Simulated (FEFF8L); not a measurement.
# Fine structure above the Te K edge of CuTe

CuTe (space group Pmmn, No. 59), with a = 3.155 Å, b = 4.092 Å and c = 6.956 Å. The EXAFS of the Te atoms was computed with FEFF from the structure: scattering paths within 5.4 Å, amplitude factor 0.9. Left: the oscillations, weighted by k². Right: the size of their Fourier transform over k from 3 to 14.5 1/Å. Ticks at the foot mark the neighbours' distances.

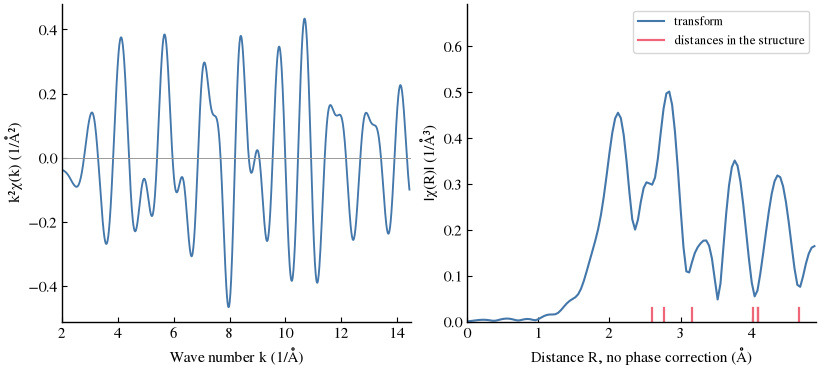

The nearest neighbours are two Cu at 2.60 Å, two Cu at 2.76 Å, two Te at 3.15 Å, six Te at 4.02 to 4.09 Å and four Cu at 4.09 Å. The transform's peaks needn't stand at these distances: no phase correction is made, shells interfere, scattering over several neighbours adds peaks of its own, and a heavy neighbour alone can give two peaks. The highest peak lies at 2.82 Å. The curves are for 150 K; the thermal damping follows a Debye model with 230 K, an assumed value. As all pairs share one Debye temperature, stiff bonds come out too soft and soft ones too stiff.

Measured cost of this study's runs, whether or not they are used above (FEFF8L, CuTe, core hole full), all on 1 thread of Arm Neoverse N1, shared host:

| run | wall time |
| --- | --- |
| EXAFS paths | 10 s |
| EXAFS from stored paths | 0.07 s |

Each time is that of one step. Some steps read the files of earlier runs, which need not all be listed here.
